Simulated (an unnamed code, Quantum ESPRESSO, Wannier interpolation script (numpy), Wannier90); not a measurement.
# Spin Hall response of Cd

Aim: the intrinsic spin Hall conductivity of Cd and its change with filling.

Calculated with the unnamed code; PBE, plane waves, spinors with spin–orbit coupling; Wannier interpolation.

### 1. The structure

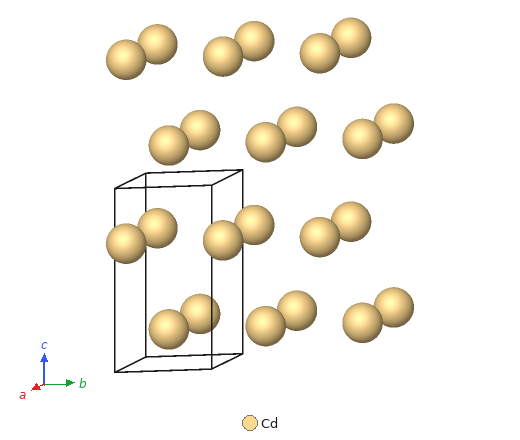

Start, viewed slightly off an axis; cadmium orange. 2×3×2 cells are drawn.

The cell is taken from the Crystallography Open Database. 

### 2. Self-consistent run

A spin Hall current needs spin–orbit coupling here, so the states are spinors from the start. The run fixes the density and the energy scale for the windows of the Wannier step. A path through the zone is solved too, as a test for the model.

input.yaml reads:

```yaml
crystal:
  lattice:
    - [2.97887, 0.0, 0.0]
    - [-1.489435, 2.5797770946, 0.0]
    - [0.0, 0.0, 5.61765]
  atoms:
    - { symbol: Cd, position: [0.3333333333, 0.6666666667, 0.25] }
    - { symbol: Cd, position: [0.6666666667, 0.3333333333, 0.75] }
kpoints:
  mp_grid: { grid: [8, 8, 4] }
  band_path:
    path:
      - [0.0, 0.0, 0.0]
      - [0.5, 0.0, 0.0]
      - [0.3333333333, 0.3333333333, 0.0]
      - [0.0, 0.0, 0.0]
      - [0.0, 0.0, 0.5]
      - [0.5, 0.0, 0.5]
    npoints: 15
scf:
  occupations: { method: fermi_dirac, width: 0.05 }
  n_extra_bands: 14
  max_iter: 120
hamiltonian:
  xc: pbe
magnetization:
  noncollinear: true
  spin_orbit: true
output:
  write_bands: true
  eigenvalues: true
checkpoint:
  write: ck
```

Launch:

```bash
dft run input.yaml --threads 2 --pin off --max-ram 6144MiB --backend cpu --events-out ev --progress --plain --runs-dir out
```

Numbers of over 12 decimals in the logs are rounded to 6 here.

The program printed:

```text
scf.n_extra_bands = 14 over 40 filled bands (N_el = 40.0): the run solves 54 bands
Engine: dft, aarch64-unknown-linux-gnu
Pseudopotentials: kind: paw_fr
Pseudopotential: Cd, paw_fr, valence charge 20, recommended cutoff 420 eV (normal), Cd.paw#standard-fr
Functional definition: PBE
  parameter kappa = 0.804
  parameter beta = 0.066725
  exchange = pbe_x(kappa = kappa, mu = beta*pi^2/3)
  correlation = pbe_c(beta = beta)
non-collinear run that drives no moment, with spin-orbit: no starting moment large enough to seed its density (crystal.atoms[].spin), no starting occupations that ask for one, no magnetisation constraint and no magnetic field, so the semilocal B_xc is pinned to zero
Crystal: 2 atoms, lattice volume = 43.171 Å³
Basis set: ecut = 420 eV, 835 PW (Γ)
Bands: 54, of which v1, the nominal top of the filled ones, is band 40 counted from 1 (39 counted from 0)
Symmetry: 24 space group operations + 24 with time reversal
Magnetic group: BNS 194.264 (UNI 1494), of the structure as read, at distance tolerance 3.5e-5 Å
k-points: 30 of 256
Projection manifold: j_resolved (fully-relativistic pseudo-atomic orbitals)
Non-local potential: Cd, projectors of the file, l = 0: 3, l = 1: 4, l = 2: 4, l = 3: 2
PAW form: soft (Blöchl's): semilocal exchange-correlation on the pseudo side does not see the compensation charge
PAW one-centre angular grid: Cd, 590 points (default); XC on 64 Gauss nodes
Initial density: superposition of atomic densities (chi_scale 0.1, normalization cell)
Initial wavefunctions: pseudopotential atomic-orbital guess
Functional: x = pbe(κ = 0.804, μ = 0.219515), c = pbe(β = 0.066725)
SCF iter   1: F=—  HF=-16514.353782 eV  |F-HF|=—  |Δ(HF+E_count)|=         —  Δρ=2.71e-2  dr2=3.85e-1  dr2_m=0.00e0 (ungated)  ethr=3.10e-3  |M|=0.00e0 ∫|m|=0.00e0 μB  |m|>n=0.0e0 m-floor=0.0e0 τ_xc=0.0e0  β_m=0.30  ⟨swp⟩=7.6  Hψ=3911  notcnv=0  defer=58
preconditioner: auto → Resta (q_TF=auto, 2.694 Å⁻¹)  ε∞=4.3  [insulator: Δε(μ)=0.159 eV  Ē_g=15.343 eV  σ=0.050 eV  W_gap=0.66  n_scr=22 (ndim 8)  ℏωp=27.7 eV  f_vac=0.000  D(μ)=0.50/eV (n_scr^D=2)  ε∞_Penn≈4.3]
spin=Noncollinear: Resta preconditioning applied to the charge; magnetization (m_x, m_y, m_z) channels mix plain (no charge-response kernel on spin).
SCF iter   2: F=—  HF=-16514.286928 eV  |F-HF|=—  |Δ(HF+E_count)|=   6.69e-2  Δρ=1.91e-2  dr2=1.94e-1  dr2_m=0.00e0 (ungated)  ethr=9.62e-4  |M|=0.00e0 ∫|m|=0.00e0 μB  |m|>n=0.0e0 m-floor=0.0e0 τ_xc=0.0e0  β_m=0.65  ⟨swp⟩=2.0  Hψ=1052  notcnv=0  defer=208
SCF iter   3: F=—  HF=-16514.242883 eV  |F-HF|=—  |Δ(HF+E_count)|=   4.40e-2  Δρ=5.37e-3  dr2=6.02e-3  dr2_m=0.00e0 (ungated)  ethr=4.86e-4  |M|=0.00e0 ∫|m|=0.00e0 μB  |m|>n=0.0e0 m-floor=0.0e0 τ_xc=0.0e0  β_m=0.80  ⟨swp⟩=2.0  Hψ=1166  notcnv=0  defer=212
SCF iter   4: F=—  HF=-16514.244033 eV  |F-HF|=—  |Δ(HF+E_count)|=   1.15e-3  Δρ=1.85e-3  dr2=1.78e-3  dr2_m=0.00e0 (ungated)  ethr=1.50e-5  |M|=0.00e0 ∫|m|=0.00e0 μB  |m|>n=0.0e0 m-floor=0.0e0 τ_xc=0.0e0  β_m=0.89  ⟨swp⟩=2.0  Hψ=1583  notcnv=0  defer=214
SCF iter   5: F=—  HF=-16514.243758 eV  |F-HF|=—  |Δ(HF+E_count)|=   2.75e-4  Δρ=4.27e-4  dr2=6.16e-5  dr2_m=0.00e0 (ungated)  ethr=4.46e-6  |M|=0.00e0 ∫|m|=0.00e0 μB  |m|>n=0.0e0 m-floor=0.0e0 τ_xc=0.0e0  β_m=0.95  ⟨swp⟩=2.0  Hψ=1015  notcnv=0  defer=214
SCF iter   6: F=—  HF=-16514.243747 eV  |F-HF|=—  |Δ(HF+E_count)|=   1.04e-5  Δρ=6.96e-5  dr2=1.53e-6  dr2_m=0.00e0 (ungated)  ethr=1.54e-7  |M|=0.00e0 ∫|m|=0.00e0 μB  |m|>n=0.0e0 m-floor=0.0e0 τ_xc=0.0e0  β_m=0.97  ⟨swp⟩=2.1  Hψ=1063  notcnv=0  defer=214
SCF iter   7: F=-16514.243748 eV  HF=-16514.243748 eV  |F-HF|=9.72e-9  |Δ(HF+E_count)|=   1.69e-7  Δρ=1.29e-5  dr2=5.27e-8  dr2_m=0.00e0 (ungated)  ethr=2.50e-10  |M|=0.00e0 ∫|m|=0.00e0 μB  |m|>n=0.0e0 m-floor=0.0e0 τ_xc=0.0e0  ⟨swp⟩=6.7  Hψ=3121  notcnv=0
SCF 1 converged in 7 iterations: F = -16514.243748 eV  dr2 = 5.27e-8
  greatest PAW one-centre occupation: 1.000 electrons in one spin orbital (limit 2), on the Cd atom at site 1 (counted from 0), in its partial waves of l = 0
NSCF: frozen V_eff on 76 k-points
SCF converged after 7 iterations
Magnetization: |M| = 0.0000 μB,  M = (+0.0000, +0.0000, +0.0000) μB
Absolute magnetization: 0.0000 μB (∫|m|)
  site 0: m = (+0.0000, +0.0000, +0.0000) μB, |m| = 0.0000 μB  (R = 1.23 Å)
  site 1: m = (+0.0000, +0.0000, +0.0000) μB, |m| = 0.0000 μB  (R = 1.23 Å)
Free energy (F): -16514.243748 eV
Harris-Foulkes:  -16514.243748 eV  (|F-HF|=9.72e-9)
Internal energy: -16514.238990 eV  (E = F + TS)
E sigma→0 (E₀):  -16514.241369 eV
Entropy (-TS):   -0.004758 eV (-2.379 meV/atom)
Fermi energy:    14.703180 eV
--- Per-component energies (eV) ---
  E_band       = -790.429052
  E_kinetic    = 1010.220485
  E_local      = -5875.100558  (includes V_loc(G=0)·N_el)
  E_nonlocal   = 60.211629
  E_hartree    = 2766.732142
  E_xc         = -354.860915
  E_vxc        = -445.177026  (∫ρ·V_xc dr)
  E_paw        = -8166.809390  (= ΣΔE_a)
  E_vpaw       = -1074.031203  (= ΣTr[D̂ρ^β])
  E_aug_tail   = 0.000029  (compensation charges beyond the density's cutoff)
  E_ewald      = -5954.632409
  E_smearing   = -0.004758  (= −TS)
  E_closure    = -0.000002  (closes the sum)
  Σ components = -16514.243748   (vs F -16514.243748, Δ=0.00e0)
--- Band table (eV; the first three rows and the last of 30) ---
  k-point 0: bands = [... 36 lower, 6.4423, 6.4423, 11.6550, 11.6550, 11.6949, 11.6949, 25.0104, 25.0104, ... 10 higher]
  k-point 1: bands = [... 36 lower, 6.4112, 6.4112, 9.1749, 9.1749, 14.7811, 14.7811, 22.2967, 22.2967, ... 10 higher]
  k-point 2: bands = [... 36 lower, 7.3476, 7.3476, 7.3476, 7.3476, 18.3949, 18.3949, 18.3949, 18.3949, ... 10 higher]
  k-point 29: bands = [... 36 lower, 14.8223, 14.8223, 14.8758, 14.8758, 15.5993, 15.5993, 15.6476, 15.6476, ... 10 higher]
```

Wall time 16 s (2 threads of Arm Neoverse V1, shared host); peak memory 0.42 GiB; 31 s of CPU time.

The column dr2 measures how far the density is from self-consistency, as an energy; F and HF (Harris–Foulkes) agree once it is small.

Read from the output:

- Fermi energy: 14.70 eV

The run, held to time reversal, converged; its Fermi energy lies at 14.70 eV on this program's zero.

### 3. Wannier functions

The dense sums are done on a tight-binding model made from this coarse mesh. The frozen window covers the Fermi energy, where the model has to be best; the outer window reaches high to give the trial orbitals states to project on.

Trial orbitals: Cd 5s, Cd 5p and Cd 4d (36 spinor functions). The windows are counted from the Fermi energy of the run before: outer to 32.1 eV above it, frozen to 3.0 eV.

input.yaml, the sections that differ from step 2:

```yaml
kpoints:
  mp_grid: { grid: [8, 8, 4] }
checkpoint:
  read: ck
output:
  wannier:
    kmesh: [5, 5, 3]
    projections:
      - { species: Cd, l: s, shell: 5 }
      - { species: Cd, l: p, shell: 5 }
      - { species: Cd, l: d, shell: 4 }
    seedname: w
    disentanglement: { window: [4.47, 46.79], frozen_window: [4.47, 17.7] }
# crystal, scf, hamiltonian, magnetization: as in step 2
```

The program printed:

```text
Cd: the file doesn't list 5p, so it is added from the neutral free atom; the dataset's partial waves leave at most 1.4e-2 of an orbital's norm unspanned inside its sphere
[...]
Crystal: 2 atoms, lattice volume = 43.171 Å³
Basis set: ecut = 420 eV, 835 PW (Γ)
Bands: 54, of which v1, the nominal top of the filled ones, is band 40 counted from 1 (39 counted from 0)
Symmetry: 24 space group operations + 24 with time reversal
[...]
k-points: 30 of 256
Projection manifold: j_resolved (fully-relativistic pseudo-atomic orbitals)
[...]
Stability of the state it starts from, as read at its close in the noncollinear treatment: not read negative (Ritz values of 1 − χ₀K, real part plus size of imaginary part, from 0.93 to 1.8, by its mixing steps under the symmetry group of the SCF that read it)
[...]
iter 1 solved again at ethr=2.46e-6 eV; its pass at ethr=3.10e-3 eV (dr2=9.84e-4 eV) is discarded
SCF iter   1: F=—  HF=-16514.243729 eV  |F-HF|=—  |Δ(HF+E_count)|=         —  Δρ=1.29e-5  dr2=5.27e-8  dr2_m=0.00e0 (ungated)  ethr=2.46e-6  |M|=0.00e0 ∫|m|=0.00e0 μB  |m|>n=0.0e0 m-floor=0.0e0 τ_xc=0.0e0  β_m=0.30  ⟨swp⟩=2.8  Hψ=5449  notcnv=0
eigensolver tolerance schedule: the retry pair's looser diagonalisation over-reported the residual by 18673.25 of it (diagonalisation noise at an unbounded share of the residual, at the tolerance the schedule requests for it); recorded, not acted on — ethr = c·dr2/N_el stays at c = 1.0e-1
[...]
SCF iter   2: F=—  HF=-16514.243748 eV  |F-HF|=—  |Δ(HF+E_count)|=   1.85e-5  Δρ=8.04e-6  dr2=2.21e-8  dr2_m=0.00e0 (ungated)  ethr=1.32e-10  |M|=0.00e0 ∫|m|=0.00e0 μB  |m|>n=0.0e0 m-floor=0.0e0 τ_xc=0.0e0  β_m=0.55  ⟨swp⟩=5.6  Hψ=2805  notcnv=0
SCF iter   3: F=-16514.243748 eV  HF=-16514.243748 eV  |F-HF|=1.48e-9  |Δ(HF+E_count)|=   5.67e-9  Δρ=2.47e-6  dr2=2.64e-9  dr2_m=0.00e0 (ungated)  ethr=5.51e-11  |M|=0.00e0 ∫|m|=0.00e0 μB  |m|>n=0.0e0 m-floor=0.0e0 τ_xc=0.0e0  ⟨swp⟩=1.0  Hψ=2114  notcnv=0
SCF 1 converged in 3 iterations: F = -16514.243748 eV  dr2 = 2.64e-9
[...]
NSCF: frozen V_eff on 13 k-points
the Wannier pass solved 13 of the 75 points of its mesh, and has the states at the others by symmetry: states obtained by the crystal's operations at points that were solved too leave a residual of 5.54e-13 eV (read by the count's bands and the next), within 6.67e-6 eV
[...]
SCF converged after 3 iterations
Magnetization: |M| = 0.0000 μB,  M = (+0.0000, +0.0000, +0.0000) μB
Absolute magnetization: 0.0000 μB (∫|m|)
  site 0: m = (+0.0000, +0.0000, +0.0000) μB, |m| = 0.0000 μB  (R = 1.23 Å)
  site 1: m = (+0.0000, +0.0000, +0.0000) μB, |m| = 0.0000 μB  (R = 1.23 Å)
Free energy (F): -16514.243748 eV
[...]
Internal energy: -16514.238990 eV  (E = F + TS)
E sigma→0 (E₀):  -16514.241369 eV
Entropy (-TS):   -0.004757 eV (-2.379 meV/atom)
Fermi energy:    14.703190 eV
[...]
--- Band table (eV; the first three rows and the last of 30) ---
  k-point 0: bands = [... 36 lower, 6.4425, 6.4425, 11.6550, 11.6550, 11.6949, 11.6949, 25.0104, 25.0104, ... 10 higher]
  k-point 1: bands = [... 36 lower, 6.4113, 6.4113, 9.1749, 9.1749, 14.7811, 14.7811, 22.2967, 22.2967, ... 10 higher]
  k-point 2: bands = [... 36 lower, 7.3476, 7.3476, 7.3476, 7.3476, 18.3949, 18.3949, 18.3949, 18.3949, ... 10 higher]
  k-point 29: bands = [... 36 lower, 14.8223, 14.8223, 14.8759, 14.8759, 15.5993, 15.5993, 15.6476, 15.6476, ... 10 higher]
```

Elapsed: 35 s, on 2 threads; peak memory 0.72 GiB; 64 s of CPU time.

The run wrote the overlaps, projections and energies for the next step.

### 4. Interpolation on dense meshes

The spin Berry curvature peaks sharply where spin–orbit coupling splits states near the Fermi energy, so the sum is repeated on finer meshes, and a temperature smooths the occupation step.

A script picks the subspace from the projections, lowers the spread by a short descent, and takes spin and orbital operators from the orthonormalised projections. Pairs of states closer than 0.02 eV are damped in the spin and orbital sums (the key broadening serves the optics alone). Meshes are rounded to multiples of the Wannier mesh, and the results are averaged over the point group, which imposes its zeros and equalities. The tops of the windows are set anew from the energies on the Wannier mesh. 

berry.in reads:

```
seed = w
model = projections
fermi_energy = 14.70318
temperature = 300
threads = 2
electrons = 24
meshes = 25 25 15  50 50 30  75 75 45
reduce_mesh = true
outer_window = 4.47 44.36
frozen_window = 4.47 17.70
subspace_iterations = 15
spread_steps = 150
start = atomic
broadening = 0.2
bands_file = bands.tsv
path = 0 0 0  0.5 0 0  0.33333333 0.33333333 0  0 0 0  0 0 0.5  0.5 0 0.5
check_window = 1.5
```

Launch:

```bash
python berry.py berry.in
```

The program printed:

```text
Wannier interpolation of Berry-phase quantities

 bands 92, functions 36, k-points 75 (5 5 3), neighbours 8
 states in the outer window: 64 to 74; frozen: 24 to 28
 subspace: Omega_I = 27.2709 A^2 after 15 iterations; least singular value of the projections 1.54e-01; spread descent 150 steps; share on the trial orbitals 0.9933
 total spread 35.3562 A^2
   n      centre (A)                     spread (A^2)
   1   -0.2503    2.1400    1.8547     1.1999
   2   -0.2231    2.1451    1.8688     1.2039
   3    1.7264    0.4361    3.7538     1.1996
   4    1.0605    0.4405    3.8426     1.2595
   5   -0.1411    2.1628    0.9125     1.2034
   6   -0.1914    2.1558    0.9321     1.2061
[...]
sums are averaged over 48 operations of the point group (24 with time reversal)
 Fermi level of the model for 24 electrons at 300 K: 14.7010 eV (-2 meV from the typed one)

 bands on the path within 1.5 eV of the Fermi level: miss against the run's own, r.m.s. 129.8 meV, largest 402 meV (224 levels)
 model ready after 27 s

 anomalous Hall conductivity at the Fermi level (S/cm)
   mesh            T = 0: yz          zx          xy    |  T: yz          zx          xy       seconds   points summed
   25   25   15          0.0         0.0         0.0  |         0.0         0.0         0.0      13.8      9375
   50   50   30          0.0         0.0         0.0  |         0.0         0.0         0.0       9.2      6300
   75   75   45          0.0         0.0         0.0  |         0.0         0.0         0.0      23.7     16200
 mesh 25 25 15: spin Hall z:xy x:yz y:zx     -68.9       0.7       6.5; orbital    -531.6     395.0   -1408.9; Nernst   0.000   0.000   0.000
 mesh 50 50 30: spin Hall z:xy x:yz y:zx     -94.3      -6.8      -5.3; orbital    -390.5     403.0   -1435.9; Nernst   0.000   0.000   0.000
 mesh 75 75 45: spin Hall z:xy x:yz y:zx     -80.7      -7.4       4.9; orbital    -239.9     399.5   -1485.5; Nernst   0.000   0.000   0.000
 largest part removed by the averaging on the shifted mesh 25 25 15 (noise of model and mesh): ahc 8, shc 29, ohc 43

 at the Fermi level, T = 300 K: states below 24.000, density of states 0.452 /eV a cell
[...]
plasma energies xx yy zz (eV):    8.021    8.021    8.802
[...]
spin Hall conductivity ((hbar/e) S/cm); rows current, columns field
   x         0.0        0.0        0.0
             0.0        0.0       -7.4
             0.0       -4.9        0.0
   y         0.0        0.0        7.4
             0.0        0.0        0.0
             4.9        0.0        0.0
   z         0.0      -80.7        0.0
            80.7        0.0        0.0
             0.0        0.0        0.0
 orbital (atom-centred) Hall conductivity ((hbar/e) S/cm); rows current, columns field
   x         0.0        0.0        0.0
             0.0        0.0      399.5
             0.0     1485.5        0.0
   y         0.0        0.0     -399.5
             0.0        0.0        0.0
         -1485.5        0.0        0.0
   z         0.0     -239.9        0.0
           239.9        0.0        0.0
             0.0        0.0        0.0
[...]
done after 74 s
```

Run time: 74 s. Hardware: 2 threads; peak memory 0.43 GiB; 2.1 min of CPU time.

The model misses the run's bands near the Fermi energy by more than 50 meV r.m.s. or 400 meV, so its sums are not taken as properties.

This step gave:

```yaml
least_singular_value_of_the_projections: 0.1544
miss_along_the_path_near_the_fermi_energy_r_m_s: 0.1298 eV
miss_along_the_path_near_the_fermi_energy_largest: 0.4023 eV
```

[end of part 1 of 2]

[Logs and program files are shortened in this print: banners, set-up blocks, solver, clock and traceback lines can be left out without a mark of their own.]

[Logs are printed without paths, hosts, clocks, repeated set-up lines and the standing remarks that a program may print on its own settings, such as how far it seeks lower states.]

[Hosts, paths, dates, database ids (printed as entryN), source tags and the programs' standing remarks are cut or masked in the printed files.]

[Where a cell is said to come from a database of computed structures, the database is the Materials Project.]

[Lattice constants of own cells that a recipe calls measured were typed without a cited source.]

[This study's Quantum ESPRESSO runs used version 7.5.]
